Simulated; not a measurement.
# Monolayer TiNI as photoemission might map it

A single sheet of TiNI, cut from the crystal (space group Pmmn), with relaxed atoms (a = 3.515 Å and b = 3.941 Å in the plane). On the left, the states along lines of the zone; on the right, cuts at fixed wave vector, each scaled to its own maximum. Computed with r²SCAN (a plane-wave cutoff of 500 eV and 8 × 8 × 1 k-points). Zero is the highest filled state on the path.

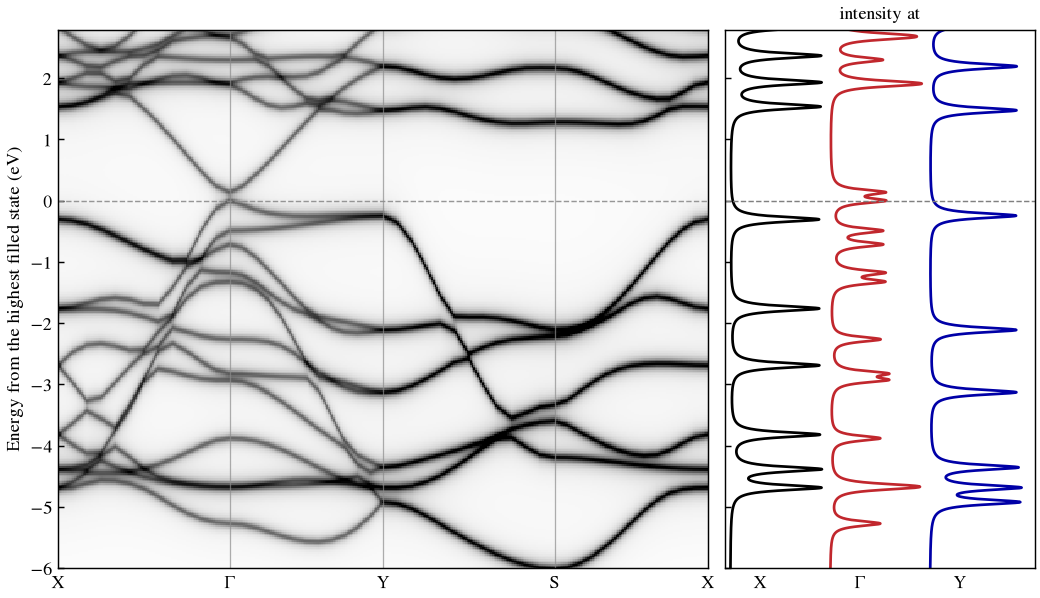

The gap on the path is 0.14 eV and direct, at Γ. The curve at X has its uppermost filled peaks at −0.30 and −1.76 eV.

For this picture levels are drawn 100 meV wide (full width at half height), and joined by number between the computed points, so a crossing can look like a narrow gap; dark means much weight. No photoemission matrix elements are included. Photoemission itself sees only the part below zero. Whether TiNI takes this crystal structure at room conditions isn't tested here. Gaps from this functional are too small as a rule. Spin–orbit coupling is left out; a second run with it takes the gap on the mesh from 0.14 to 0.10 eV.

Cost of the run (SCF, states at listed k-points, fields at the nuclei and DOS, r2SCAN, spin-polarised, TiIN, 6 atoms, k-mesh 8×8×1, cutoff 500 eV): 2.4 min of wall time on 4 threads of Intel Xeon Platinum 8375C at 2.90GHz (Ice Lake), shared host.
